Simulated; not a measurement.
# Ga3Se: the cost of one run

Computed with an electronic-structure code (DFT PBE, scalar-relativistic, plane waves, PAW, unless a step's input says otherwise).

## (1) The starting structure

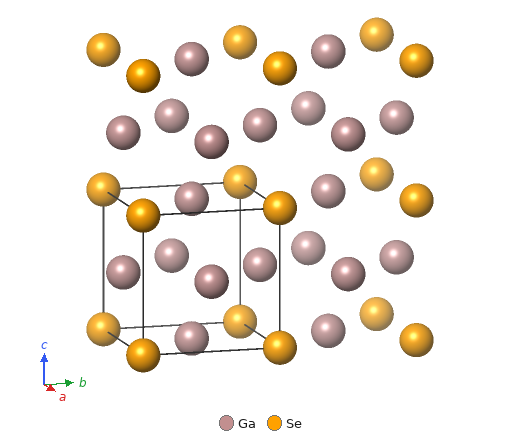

The starting structure, seen slightly off an axis (gallium pink, selenium orange). 1×2×2 cells are drawn. Atoms on the faces are drawn again on the opposite ones.

As a file:

```cif
data_structure
_symmetry_space_group_name_H-M 'P 1'
_symmetry_Int_Tables_number 1
_cell_length_a 4.4325
_cell_length_b 4.4325
_cell_length_c 4.4325
_cell_angle_alpha 90.000
_cell_angle_beta 90.000
_cell_angle_gamma 90.000
_cell_volume 87.08
loop_
_atom_site_label
_atom_site_type_symbol
_atom_site_fract_x
_atom_site_fract_y
_atom_site_fract_z
_atom_site_occupancy
Ga1 Ga 0.00000 0.50000 0.50000 1
Ga2 Ga 0.50000 0.00000 0.50000 1
Ga3 Ga 0.50000 0.50000 0.00000 1
Se1 Se 0.00000 0.00000 0.00000 1
```

The structure comes from the Materials Project (structure only).

## (2) A change within the space group

The change: strain xx, yy, zz, yz, xz, xy = +1.1, +1.1, +1.1, +0.0, +0.0, +0.0 %.

input.yaml

```yaml
crystal:
  lattice:
    - [4.4815323875, 0.0, 0.0]
    - [0.0, 4.4815323875, 0.0]
    - [0.0, 0.0, 4.4815323875]
  atoms:
    - { symbol: Ga, position: [0.0, 0.5, 0.5] }
    - { symbol: Ga, position: [0.5, 0.0, 0.5] }
    - { symbol: Ga, position: [0.5, 0.5, 0.0] }
    - { symbol: Se, position: [0.0, 0.0, 0.0] }
basis:
  ecutwfc: 420
kpoints:
  mp_grid: { grid: [10, 10, 10] }
hamiltonian:
  xc: pbe
scf:
  occupations: { method: gaussian, width: 0.1 }
output:
  forces: true
  stress: true
  eigenvalues: true
```

**Question.** How long does this run take on 1 thread of an Arm CPU, shared host, and how much memory does it need?

About 16 s, with a peak of 0.41 GiB.
